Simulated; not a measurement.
# The band structure of MoS₂ by PBEsol and r²SCAN

MoS₂ (space group P6̄m2, No. 187); a = 3.141 Å and c = 17.338 Å. The same cell and path were run with PBEsol and r²SCAN. Each set has its zero at its own valence-band top.

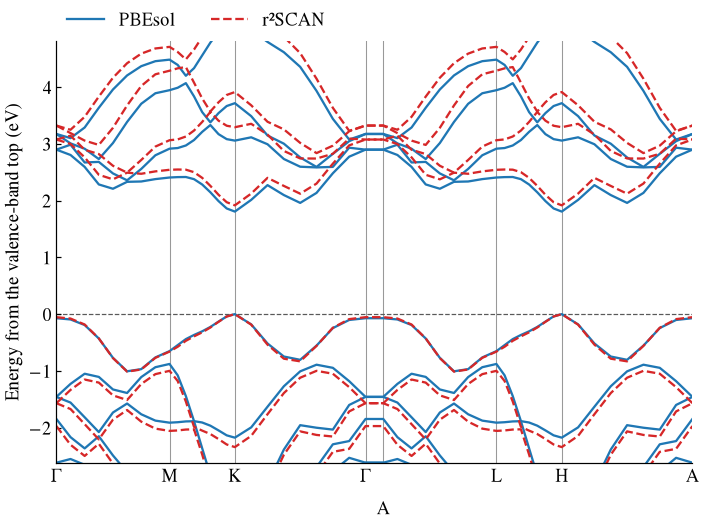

| functional | gap on the path (eV) | smallest vertical gap (eV) | valence top | conduction bottom |
| --- | --- | --- | --- | --- |
| PBEsol | 1.81 | 1.81 | K and H | K and H |
| r²SCAN | 1.92 | 1.92 | K and H | K and H |

r²SCAN gives the widest gap on this path, 1.92 eV, and PBEsol the narrowest, 1.81 eV: 0.11 eV apart. Both band edges stay at the same points. Spin–orbit coupling isn't included.

Values given without a source come from calculations.

What the underlying runs cost (SCF, dense-mesh levels and bands, from a saved state, MoS2, 3 atoms, k-mesh 9×9×2), all on 4 threads of Arm Neoverse V1, shared host:

| level | cutoff | dense mesh | wall time |
| --- | --- | --- | --- |
| PBEsol | 420 eV | 24×24×4 | 19 s |
| r2SCAN | 500 eV | 18×18×4 | 23 s |

Each time is that of one step. Some steps read the files of earlier runs, which need not all be listed here.
